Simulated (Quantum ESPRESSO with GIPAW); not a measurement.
# ¹⁹F powder pattern of NaMgSO₄F at rest

NaMgSO₄F in the monoclinic space group C2/c. Shieldings were computed by the GIPAW method with PBEsol in Quantum ESPRESSO, after the atoms had been relaxed in the given cell. A straight line, fitted to 14 measured shifts of other solids with a scatter of 7.1 ppm, turns shielding into shift; the zero is CFCl₃. The plot shows what the F site would give in a powder that doesn't spin, from the shielding tensor alone; couplings to other nuclei are left out, and 0.48 ppm of broadening is added. The tensor is scaled by the slope of the line, as the shift is.

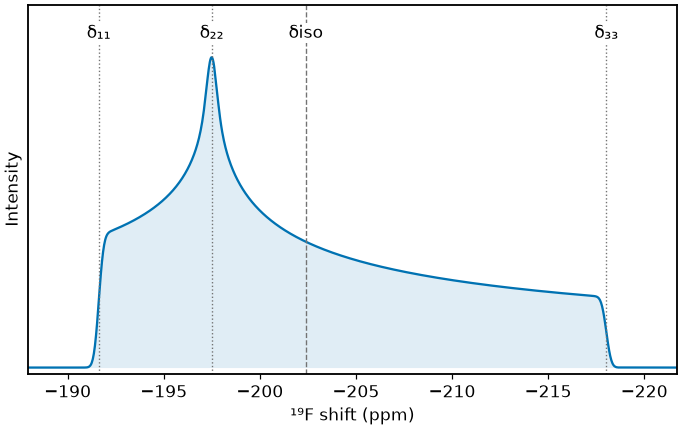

**At which shifts do the tensor's principal values lie?** −191.6, −197.5 and −218.0 ppm: the two ends and the peak between them.

**Where would the line stand under fast magic-angle spinning?** At their mean, −202.4 ppm.

**How large is the span?** 26.4 ppm.

Each F atom has two Mg and one Na at 1.91 to 2.18 Å. The structure is taken as given: this run doesn't tell whether it is the form that the compound takes at room conditions.

Measured cost of this study's runs, whether or not they are used above (PBEsol, NaMgSO4F, 16 atoms, k-mesh 3×3×2, cutoff 75 Ry), all on 4 MPI ranks of Arm Neoverse V1, shared host:

| program | run | wall time |
| --- | --- | --- |
| Quantum ESPRESSO's pw.x | SCF | 3.1 min |
| Quantum ESPRESSO's gipaw.x | NMR shieldings | 35 min |

Each time is that of one step. Some steps read the files of earlier runs, which need not all be listed here.

[This study's Quantum ESPRESSO runs used a patched development version (8.0dev).]
